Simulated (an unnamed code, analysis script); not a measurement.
**Easy axis and orbital moments of MnTlO2**

Which way do the moments of MnTlO2 point, and how firm is the answer?

Method: PBE with U = 4 eV on Mn d (ortho-atomic projectors), PAW set soft_1, in the unnamed code.

### 1. The starting structure

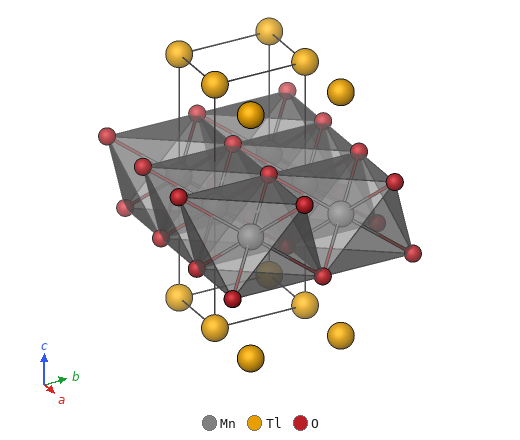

The starting structure, seen slightly off an axis (manganese grey, thallium orange, oxygen red). 2×1×1 cells are drawn. Some periodic images of atoms are drawn too.

The cell was made by swapping elements in a known structure type, so the compound is hypothetical in this form.

### 2. Starting state

First a free collinear run, to see which state the typed moments lead to.

File input.yaml:

```yaml
crystal:
  lattice:
    - [3.610625, 0.0, 0.0]
    - [-1.805312, 3.126893, 0.0]
    - [0.0, 0.0, 6.983358]
  atoms:
    - { symbol: Mn, position: [0.0, 0.0, 0.5], spin: 4.5 }
    - { symbol: Tl, position: [0.0, 0.0, 0.0] }
    - { symbol: O, position: [0.66666667, 0.33333333, 0.68330262] }
    - { symbol: O, position: [0.33333333, 0.66666667, 0.31669738] }
magnetization:
  spin_polarized: true
kpoints:
  mp_grid: { grid: [6, 6, 3] }
hamiltonian:
  xc: pbe
  hubbard:
    projectors: ortho-atomic
    sites: [{ species: Mn, l: d, u_eff: 4.0 }]
  pseudopotentials: { kind: paw, paw: { folder: soft_1 } }
scf:
  occupations: { method: fermi_dirac, width: 0.02 }
  max_iter: 120
  convergence: { dr2_threshold: 1.0e-08 }
```

The run is started by

```console
> dft run input.yaml --threads 2 --pin off --max-ram 5120MiB --backend cpu --events-out ev --progress --plain --runs-dir out
```

Numbers of over 12 decimals in the logs are rounded to 6 here.

The program printed:

```text
Engine: dft, x86_64-unknown-linux-gnu
Pseudopotentials: kind: paw
Pseudopotential: Mn, paw, valence charge 15, recommended cutoff 420 eV (normal), soft_1/Mn.paw
Pseudopotential: Tl, paw, valence charge 13, recommended cutoff 420 eV (normal), soft_1/Tl.paw
Pseudopotential: O, paw, valence charge 6, recommended cutoff 420 eV (normal), soft_1/O.paw
Functional definition: PBE
  parameter kappa = 0.804
  parameter beta = 0.066725
  exchange = pbe_x(kappa = kappa, mu = beta*pi^2/3)
  correlation = pbe_c(beta = beta)
Crystal: 4 atoms, lattice volume = 78.842 Å³
Basis set: ecut = 420 eV, 1535 PW (Γ)
Bands: 27, of which v1, the nominal top of the filled ones, is band 20 counted from 1 (19 counted from 0)
Symmetry: 12 space group operations
Space group: P-3m1 (ITA 164), of the structure as read, at distance tolerance 4.3e-5 Å
Magnetic group: BNS 164.85 (UNI 1315), of the structure as read, at distance tolerance 4.3e-5 Å
k-points: 17 of 108
Non-local potential: Mn, projectors of the file, l = 0: 3, l = 1: 2, l = 2: 3, l = 3: 1
Non-local potential: Tl, projectors of the file, l = 0: 2, l = 1: 2, l = 2: 2, l = 3: 1
Non-local potential: O, projectors of the file, l = 0: 2, l = 1: 2, l = 2: 1
PAW form: soft (Blöchl's): semilocal exchange-correlation on the pseudo side does not see the compensation charge
PAW one-centre angular grid: Mn, 590 points (default); XC on 64 Gauss nodes
PAW one-centre angular grid: Tl, 590 points (default); XC on 64 Gauss nodes
PAW one-centre angular grid: O, 110 points (default); XC on 64 Gauss nodes
Initial density: superposition of atomic densities (chi_scale 0.1, normalization cell, long waves kept (reshape's long-wave potential 0.64 eV rms))
Starting moments: Σ|m| = 4.5 μB on 1 of 4 sites
Initial wavefunctions: pseudopotential atomic-orbital guess
Functional: x = pbe(κ = 0.804, μ = 0.219515), c = pbe(β = 0.066725)
SCF iter   1: F=—  HF=-16478.441789 eV  |F-HF|=—  |Δ(HF+E_count)|=         —  Δρ=8.62e-2 (↑8.62e-2 ↓7.22e-2)  dr2=2.02e1  dr2_m=1.04e-1  M=4.161 μB ∫|m|=4.702 μB  β_m=1.00  ethr=3.10e-3  ⟨swp⟩=5.4  Hψ=3543  notcnv=0
preconditioner: auto → Kerker (q_TF=auto, 2.437 Å⁻¹)  [metal: Δε(μ)=0.023 eV  Ē_g=10.931 eV  σ=0.020 eV  W_gap=0.28  n_scr=22 (ndim 8)  ℏωp=23.7 eV  f_vac=0.006  D(μ)=2.53/eV (n_scr^D=22)]
spin=Collinear: Kerker preconditioning applied to the charge; magnetization (m = ρ↑ − ρ↓) channel mixes plain (no charge-response kernel on spin).
SCF iter   2: F=—  HF=-16476.145078 eV  |F-HF|=—  |Δ(HF+E_count)|=    2.30e0  Δρ=2.80e-2 (↑2.80e-2 ↓2.06e-2)  dr2=1.03e0  dr2_m=3.15e-1  M=4.000 μB ∫|m|=5.434 μB  β_m=1.00  ethr=3.10e-3  ⟨swp⟩=3.0  Hψ=2194  notcnv=0  defer=30
SCF iter   3: F=—  HF=-16476.085058 eV  |F-HF|=—  |Δ(HF+E_count)|=   6.00e-2  Δρ=1.05e-2 (↑1.05e-2 ↓1.00e-2)  dr2=6.47e-1  dr2_m=1.20e-2  M=4.000 μB ∫|m|=5.602 μB  β_m=1.00  ethr=2.57e-3  ⟨swp⟩=1.8  Hψ=1306  notcnv=0  defer=28
SCF iter   4: F=—  HF=-16476.064614 eV  |F-HF|=—  |Δ(HF+E_count)|=   2.04e-2  Δρ=4.59e-3 (↑4.59e-3 ↓4.48e-3)  dr2=1.30e-1  dr2_m=1.24e-3  M=4.000 μB ∫|m|=5.646 μB  β_m=0.30  ethr=1.62e-3  ⟨swp⟩=2.2  Hψ=1620  notcnv=0  defer=28
Mixer restart at iter 4: flushing history
spin-set hold released at iteration 4 (site moments contracting): the magnetisation degrees of freedom join the quasi-Newton model from the next iteration; the mixer history was flushed
SCF iter   5: F=—  HF=-16476.105429 eV  |F-HF|=—  |Δ(HF+E_count)|=   4.08e-2  Δρ=3.77e-3 (↑3.77e-3 ↓3.44e-3)  dr2=1.03e-1  dr2_m=1.39e-3  M=4.000 μB ∫|m|=5.668 μB  β_m=0.65  ethr=3.24e-4  ⟨swp⟩=2.1  Hψ=1304  notcnv=0  defer=25
SCF iter   6: F=—  HF=-16476.142464 eV  |F-HF|=—  |Δ(HF+E_count)|=   3.70e-2  Δρ=2.36e-3 (↑2.36e-3 ↓1.61e-3)  dr2=2.83e-2  dr2_m=1.33e-3  M=4.000 μB ∫|m|=5.740 μB  β_m=0.69  ethr=2.57e-4  ⟨swp⟩=2.9  Hψ=1653  notcnv=0  defer=26
SCF iter   7: F=—  HF=-16476.139400 eV  |F-HF|=—  |Δ(HF+E_count)|=   3.06e-3  Δρ=9.31e-4 (↑7.96e-4 ↓9.31e-4)  dr2=1.36e-2  dr2_m=1.03e-4  M=4.000 μB ∫|m|=5.750 μB  β_m=0.74  ethr=7.08e-5  ⟨swp⟩=2.0  Hψ=1407  notcnv=0  defer=26
SCF iter   8: F=—  HF=-16476.137057 eV  |F-HF|=—  |Δ(HF+E_count)|=   2.34e-3  Δρ=9.22e-4 (↑4.54e-4 ↓9.22e-4)  dr2=2.77e-3  dr2_m=6.27e-5  M=4.000 μB ∫|m|=5.762 μB  β_m=0.72  ethr=3.41e-5  ⟨swp⟩=2.0  Hψ=1319  notcnv=0  defer=27
SCF iter   9: F=—  HF=-16476.136680 eV  |F-HF|=—  |Δ(HF+E_count)|=   3.77e-4  Δρ=7.14e-4 (↑7.14e-4 ↓2.05e-4)  dr2=5.46e-4  dr2_m=9.60e-5  M=4.000 μB ∫|m|=5.758 μB  β_m=0.80  ethr=6.93e-6  ⟨swp⟩=2.0  Hψ=1293  notcnv=0  defer=27
SCF iter  10: F=—  HF=-16476.136686 eV  |F-HF|=—  |Δ(HF+E_count)|=   6.33e-6  Δρ=1.90e-4 (↑1.90e-4 ↓1.61e-4)  dr2=6.71e-5  dr2_m=1.47e-5  M=4.000 μB ∫|m|=5.754 μB  β_m=0.90  ethr=1.36e-6  ⟨swp⟩=2.1  Hψ=1357  notcnv=0  defer=27
SCF iter  11: F=—  HF=-16476.136693 eV  |F-HF|=—  |Δ(HF+E_count)|=   7.06e-6  Δρ=4.93e-5 (↑4.93e-5 ↓2.90e-5)  dr2=1.84e-6  dr2_m=5.59e-7  M=4.000 μB ∫|m|=5.751 μB  β_m=0.95  ethr=1.68e-7  ⟨swp⟩=2.0  Hψ=1200  notcnv=0  defer=27
SCF iter  12: F=—  HF=-16476.136695 eV  |F-HF|=—  |Δ(HF+E_count)|=   2.28e-6  Δρ=1.63e-5 (↑1.56e-5 ↓1.63e-5)  dr2=6.17e-7  dr2_m=5.14e-8  M=4.000 μB ∫|m|=5.751 μB  β_m=0.97  ethr=4.60e-9  ⟨swp⟩=2.2  Hψ=1289  notcnv=0  defer=27
SCF iter  13: F=—  HF=-16476.136696 eV  |F-HF|=—  |Δ(HF+E_count)|=   3.60e-7  Δρ=3.46e-6 (↑3.46e-6 ↓2.95e-6)  dr2=3.81e-8  dr2_m=1.70e-9  M=4.000 μB ∫|m|=5.750 μB  β_m=0.99  ethr=1.54e-9  ⟨swp⟩=2.2  Hψ=1265  notcnv=0  defer=27
SCF iter  14: F=-16476.136696 eV  HF=-16476.136696 eV  |F-HF|=3.33e-9  |Δ(HF+E_count)|=   3.58e-8  Δρ=1.21e-6 (↑1.21e-6 ↓9.53e-7)  dr2=5.31e-9  dr2_m=1.70e-10  M=4.000 μB ∫|m|=5.750 μB  ethr=2.50e-11  ⟨swp⟩=2.6  Hψ=1805  notcnv=0
SCF 1 converged in 14 iterations: F = -16476.136696 eV  dr2 = 5.31e-9
  greatest PAW one-centre occupation: 1.000 electrons in one spin orbital (limit 2), on the Mn atom at site 0 (counted from 0), in its partial waves of l = 1
SCF converged after 14 iterations
Magnetization: 4.0000 μB (22.0000 up, 18.0000 down)
Absolute magnetization: 5.7474 μB (∫|ρ↑−ρ↓|, with the PAW one-centre terms)
Spin contamination: 0.7286 ħ² per cell (⟨S²⟩ above its minimum at these occupations)
Per-site moments (μB) at R_I (Å): [(4.401426, 1.009076), (-0.00375644, 1.253672), (-0.420642, 1.009076), (-0.420642, 1.009076)]
Free energy (F): -16476.136696 eV
Harris-Foulkes:  -16476.136696 eV  (|F-HF|=3.33e-9)
Internal energy: -16476.132480 eV  (E = F + TS)
E sigma→0 (E₀):  -16476.134588 eV
Entropy (-TS):   -0.004215 eV (-1.054 meV/atom)
Fermi energy:    5.703023 eV
--- Per-component energies (eV) ---
  E_band       = -431.745161
  E_kinetic    = 896.705769
  E_local      = -4475.572356  (includes V_loc(G=0)·N_el)
  E_nonlocal   = 884.442116
  E_hartree    = 1690.907917
  E_xc         = -430.619362
  E_vxc        = -434.562100  (∫ρ·V_xc dr)
  E_hubbard    = 0.579267  (on-site DFT+U / exact-exchange correction)
  E_vhub       = -9.034066  (the Hubbard potential's part of the band-sum identity)
  E_paw        = -11837.490396  (= ΣΔE_a)
  E_vpaw       = -675.545642  (= ΣTr[D̂ρ^β])
  E_aug_tail   = 0.001494  (compensation charges beyond the density's cutoff)
  E_ewald      = -3205.086929
  E_smearing   = -0.004215  (= −TS)
  E_closure    = -0.000000  (closes the sum)
  Σ components = -16476.136696   (vs F -16476.136696, Δ=0.00e0)
Occupation matrices written to <dir>
```

Wall time 3.1 s (2 threads of AMD EPYC 7R32 (Zen 2), shared host); peak memory 0.4 GiB; 5.5 s of CPU time.

Spin moment in the atom's sphere by atom:

```csv
atom,spin moment in the atom's sphere (μB)
Mn1,4.40
Tl2,0.00
O3,-0.42
O4,-0.42
```

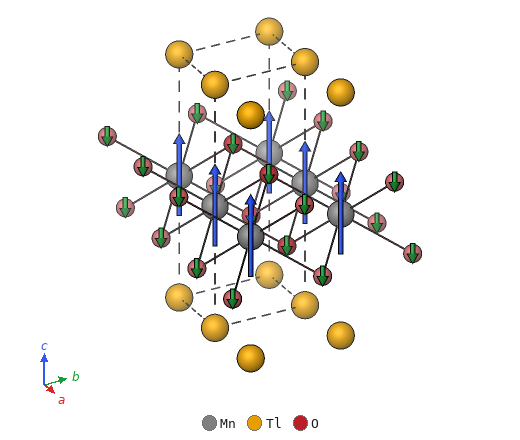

Spin moment in the atom's sphere as arrows, the longest 4.40 μB. Up and down stand for the sign. Arrows give size and sign along the axis of quantisation, drawn up and down the page. Each arrow also spans its atom, so small moments look longer than they are. The two directions have two colours. 2×1×1 cells are drawn. Some periodic images of atoms are drawn too.

Tables count atoms from 1; parts of the log count from 0.

The run ends ferromagnetic on the main sites, with smaller opposed moments on others, with a net moment of 4 μB a cell. With one Mn atom carrying the moment, parallel order of its images is forced by the cell, not found.

### 3. Denser mesh

Levels at the Fermi energy are partly filled, so moments and energy differences can hang on the k-mesh, and the state is solved again on a denser one.

input.yaml, the sections that differ from step 2:

```yaml
crystal:
  lattice:
    - [3.610625, 0.0, 0.0]
    - [-1.805312, 3.126893, 0.0]
    - [0.0, 0.0, 6.983358]
  atoms:
    - { symbol: Mn, position: [0.0, 0.0, 0.5], spin: 4.4 }
    - { symbol: Tl, position: [0.0, 0.0, 0.0] }
    - { symbol: O, position: [0.66666667, 0.33333333, 0.68330262] }
    - { symbol: O, position: [0.33333333, 0.66666667, 0.31669738] }
kpoints:
  mp_grid: { grid: [12, 12, 6] }
basis:
  ecutwfc: 420.0
checkpoint:
  read: start
  write: ck
  compress: false
  write_wavefunctions: false
  write_every: 100000
# magnetization, hamiltonian, scf: as in step 2
```

The program printed:

```text
[...]
Absolute magnetization: 5.7445 μB (∫|ρ↑−ρ↓|, with the PAW one-centre terms)
[...]
Per-site moments (μB) at R_I (Å): [(4.402300, 1.009076), (-0.00646233, 1.253672), (-0.418920, 1.009076), (-0.418920, 1.009076)]
Free energy (F): -16476.130855 eV
[...]
Internal energy: -16476.127013 eV  (E = F + TS)
E sigma→0 (E₀):  -16476.128934 eV
Entropy (-TS):   -0.003842 eV (-0.960 meV/atom)
Fermi energy:    5.712157 eV
[...]
Occupation matrices written to <dir>
[key lines of the parts left out:]
SCF converged after 8 iterations
Magnetization: 4.0000 μB (22.0000 up, 18.0000 down)
```

Run time: 10 s. Hardware: 2 threads; peak memory 0.65 GiB; 19 s of CPU time.

Spin moment in the atom's sphere by atom:

```
atom  spin moment in the atom's sphere (μB)
 Mn1                                   4.40
 Tl2                                  -0.01
  O3                                  -0.42
  O4                                  -0.42
```

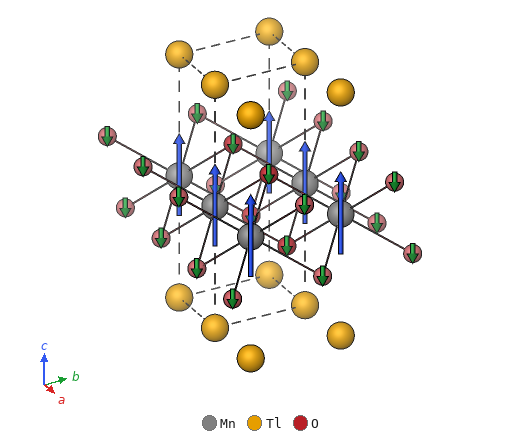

Spin moment in the atom's sphere as arrows, the longest 4.40 μB. Up and down stand for the sign. Arrows give size and sign along the axis of quantisation, drawn up and down the page. Each arrow also spans its atom, so small moments look longer than they are. The two directions have two colours. 2×1×1 cells are drawn. Some periodic images of atoms are drawn too.

The run ends ferromagnetic on the main sites, with smaller opposed moments on others, with a net moment of 4 μB a cell, against 4 μB on the first mesh.

The folder named start holds the saved collinear state.

### 4. Moments along [001], mesh 8×8×4

Spin–orbit coupling ties the moments to the lattice. One self-consistent run is made for each direction, alike in all else, and the energies are subtracted.

File input.yaml:

```yaml
crystal:
  lattice:
    - [3.610625, 0.0, 0.0]
    - [-1.805312, 3.126893, 0.0]
    - [0.0, 0.0, 6.983358]
  atoms:
    - { symbol: Mn, position: [0.0, 0.0, 0.5], spin: 4.4, spin_axis: [0.0, 0.0, 1.0] }
    - { symbol: Tl, position: [0.0, 0.0, 0.0] }
    - { symbol: O, position: [0.66666667, 0.33333333, 0.68330262] }
    - { symbol: O, position: [0.33333333, 0.66666667, 0.31669738] }
kpoints:
  mp_grid: { grid: [8, 8, 4] }
hamiltonian:
  xc: pbe
  hubbard:
    projectors: ortho-atomic
    sites: [{ species: Mn, l: d, u_eff: 4.0 }]
  noncollinear_xc: locally_collinear
  pseudopotentials: { kind: paw_fr, paw: { folder: soft_1 } }
scf:
  occupations: { method: fermi_dirac, width: 0.02 }
  max_iter: 120
  convergence: { dr2_threshold: 1.0e-08 }
basis:
  ecutwfc: 420.0
magnetization:
  noncollinear: true
  spin_orbit: true
output:
  hubbard: { sites: [{ species: Mn, l: d }] }
```

The run is started by

```console
> dft run input.yaml --threads 1 --pin off --max-ram 2560MiB --backend cpu --events-out ev --progress --plain --runs-dir out
```

The program printed:

```text
[...]
Crystal: 4 atoms, lattice volume = 78.842 Å³
Basis set: ecut = 420 eV, 1535 PW (Γ)
Bands: 48, of which v1, the nominal top of the filled ones, is band 40 counted from 1 (39 counted from 0)
Symmetry: 6 space group operations + 6 with time reversal
[...]
k-points: 35 of 256 (time reversal used)
Projection manifold: j_resolved (fully-relativistic pseudo-atomic orbitals)
[...]
Starting moments: Σ|m| = 4.4 μB on 1 of 4 sites
[...]
SCF iter   1: F=—  HF=-16514.521732 eV  |F-HF|=—  |Δ(HF+E_count)|=         —  Δρ=1.64e-1  dr2=2.25e1  dr2_m=1.23e-1  ethr=3.10e-3  |M|=4.10e0 ∫|m|=4.68e0 μB  |m|>n=0.0e0 m-floor=0.0e0 τ_xc=1.6e-32  β_m=1.00  ⟨swp⟩=6.2  Hψ=7081  notcnv=0
[...]
spin=Noncollinear: Kerker preconditioning applied to the charge; magnetization (m_x, m_y, m_z) channels mix plain (no charge-response kernel on spin).
SCF iter   2: F=—  HF=-16512.016311 eV  |F-HF|=—  |Δ(HF+E_count)|=    2.51e0  Δρ=4.36e-2  dr2=1.09e0  dr2_m=3.44e-1  ethr=3.10e-3  |M|=4.00e0 ∫|m|=5.42e0 μB  |m|>n=0.0e0 m-floor=0.0e0 τ_xc=6.5e-20  β_m=1.00  ⟨swp⟩=3.5  Hψ=3798  notcnv=0  defer=74
[...]
spin=Noncollinear: Resta preconditioning applied to the charge; magnetization (m_x, m_y, m_z) channels mix plain (no charge-response kernel on spin).
SCF iter   3: F=—  HF=-16511.912907 eV  |F-HF|=—  |Δ(HF+E_count)|=   1.03e-1  Δρ=1.86e-2  dr2=5.69e-1  dr2_m=1.23e-2  ethr=2.71e-3  |M|=3.99e0 ∫|m|=5.59e0 μB  |m|>n=0.0e0 m-floor=0.0e0 τ_xc=1.0e-19  β_m=1.00  ⟨swp⟩=2.0  Hψ=2135  notcnv=0  defer=81
[...]
SCF iter  14: F=-16512.023966 eV  HF=-16512.023966 eV  |F-HF|=1.29e-8  |Δ(HF+E_count)|=   5.03e-8  Δρ=1.60e-6  dr2=3.79e-10  dr2_m=5.95e-10  ethr=8.12e-12  |M|=4.00e0 ∫|m|=5.76e0 μB  |m|>n=0.0e0 m-floor=0.0e0 τ_xc=2.0e-19  ⟨swp⟩=1.1  Hψ=5011  notcnv=0
SCF 1 converged in 14 iterations: F = -16512.023966 eV  dr2 = 3.79e-10
[...]
SCF converged after 14 iterations
Stability not checked: this state was not tested for a lower state beside it, because this non-collinear magnet's GGA is evaluated by the locally collinear projection, under which the energy is not smooth in the magnetisation (locally_collinear_gga; see scf.lower_state_search)
an eigenvalue changed by more than its tolerance at an iteration that met the thresholds in force, so the SCF went on 1 time: the last check found none over its tolerance
Magnetization: |M| = 3.9950 μB,  M = (+0.0000, -0.0000, +3.9950) μB
Absolute magnetization: 5.7545 μB (∫|m|, with the PAW one-centre terms)
  site 0: m = (+0.0000, -0.0000, +4.4011) μB, |m| = 4.4011 μB  (R = 1.01 Å)
  site 1: m = (-0.0000, +0.0000, -0.0054) μB, |m| = 0.0054 μB  (R = 1.25 Å)
  site 2: m = (-0.0000, +0.0000, -0.4230) μB, |m| = 0.4230 μB  (R = 1.01 Å)
  site 3: m = (-0.0000, +0.0000, -0.4230) μB, |m| = 0.4230 μB  (R = 1.01 Å)
Free energy (F): -16512.023966 eV
[...]
Internal energy: -16512.021905 eV  (E = F + TS)
E sigma→0 (E₀):  -16512.022935 eV
Entropy (-TS):   -0.002061 eV (-0.515 meV/atom)
Fermi energy:    5.680891 eV
[...]
--- Hubbard shell moments (per corrected site; Tr N, ν in electrons; μ in μ_B) ---
  shell 0: Tr N=5.0966  μ_S=(-0.0000, -0.0000, +4.6946)  μ_L=(+0.0000, -0.0000, -0.0007)  μ=(+0.0000, -0.0000, +4.6939)  ν=0.0314 along (-0.000, -0.000, +1.000)
--- Band table (eV; the first three rows and the last of 35) ---
  k-point 0: bands = [... 36 lower, 4.5600, 5.1508, 5.1806, 5.8726, 5.8795, 8.7780, 8.8554, 9.5296, ... 4 higher]
  k-point 1: bands = [... 36 lower, 5.1119, 5.1719, 5.1982, 5.8555, 5.8655, 7.8009, 7.9985, 9.8314, ... 4 higher]
  k-point 2: bands = [... 36 lower, 5.2090, 5.2165, 5.8219, 5.8371, 5.8507, 6.9737, 7.3704, 9.8241, ... 4 higher]
  k-point 34: bands = [... 36 lower, 4.1509, 4.7726, 5.1026, 5.4376, 5.6046, 7.5484, 7.6328, 9.2025, ... 4 higher]
Occupation matrices written to <dir>
--- Occupation matrices: 1 shell (run DFT+U table (ortho-atomic); ε = 4.44e-4) ---
  Mn0 d_3D: site group D3d (-3m)
  Mn0 d_3D spinor Tr n = 5.0966  λ = 0.018 0.018 0.018 0.073 0.073 0.951 0.953 0.996 0.998 0.998  [3× z2 0.33 (T2g 1.00) E1/2g(0.67) | 2× xz 0.29 (Eg 0.99) E1/2g(0.50) | xz 0.30 (Eg 0.99) E1/2g(1.00) | xz 0.31 (Eg 1.00) E3/2g(1.00) | z2 1.00 (T2g 1.00) E1/2g(1.00) | 2× x2-y2 0.30 (T2g 1.00) E1/2g(0.50)]
  Tr n, λ and their labels are of the run-group-symmetrised matrices; stabiliser: 12 of 24 elements of G0×{1,Θ} (closed), max defect 2.6e-15 at τ = 9.4e-5
```

Elapsed: 76 s, on 1 thread; peak memory 0.76 GiB.

It ends ferromagnetic, with 4.40 μB on the largest site.

Orbital moment of the d or f shell by atom:

| atom | x (μB) | y (μB) | z (μB) | size |
| --- | --- | --- | --- | --- |
| Mn1 | 0.0000 | 0.0000 | -0.0007 | 0.0007 |

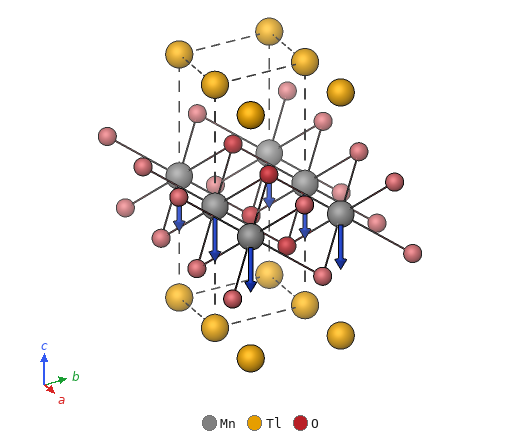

Orbital moment of the d or f shell as arrows, the longest 6.6e-4 μB. 2×1×1 cells are drawn. Some periodic images of atoms are drawn too.

### 5. Moments along [100], mesh 8×8×4

Changes to input.yaml since step 4:

```diff
@@ -6,3 +6,3 @@
   atoms:
-    - { symbol: Mn, position: [0.0, 0.0, 0.5], spin: 4.4, spin_axis: [0.0, 0.0, 1.0] }
+    - { symbol: Mn, position: [0.0, 0.0, 0.5], spin: 4.4, spin_axis: [1.0, 0.0, 0.0] }
     - { symbol: Tl, position: [0.0, 0.0, 0.0] }
```

The program printed:

```text
[...]
Crystal: 4 atoms, lattice volume = 78.842 Å³
Basis set: ecut = 420 eV, 1535 PW (Γ)
Bands: 48, of which v1, the nominal top of the filled ones, is band 40 counted from 1 (39 counted from 0)
Symmetry: 4 space group operations
[...]
k-points: 78 of 256
Projection manifold: j_resolved (fully-relativistic pseudo-atomic orbitals)
[...]
k-point 2: bands = [... 36 lower, 5.2044, 5.2120, 5.8221, 5.8439, 5.8439, 6.9741, 7.3700, 9.8166, ... 4 higher]
  k-point 77: bands = [... 36 lower, 4.3092, 4.6646, 4.6978, 5.4569, 5.8259, 7.9733, 8.0433, 9.4531, ... 4 higher]
Occupation matrices written to <dir>
--- Occupation matrices: 1 shell (run DFT+U table (ortho-atomic); ε = 5.43e-4) ---
  Mn0 d_3D: site group D3d (-3m)
[...]
[key lines of the parts left out:]
SCF converged after 14 iterations
Magnetization: |M| = 3.9948 μB,  M = (+3.9948, -0.0000, -0.0000) μB
Free energy (F): -16512.023829 eV
Fermi energy:    5.680229 eV
```

Elapsed: 2.5 min, on 1 thread; peak memory 1.1 GiB.

It ends ferromagnetic, with 4.40 μB on the largest site, 0.137 meV from the first direction.

[end of part 1 of 2]

[Logs and program files are shortened in this print: banners, set-up blocks, solver, clock and traceback lines can be left out without a mark of their own.]

[Logs are printed without paths, hosts, clocks, repeated set-up lines and the standing remarks that a program may print on its own settings, such as how far it seeks lower states.]

[Hosts, paths, dates, database ids (printed as entryN), source tags and the programs' standing remarks are cut or masked in the printed files.]
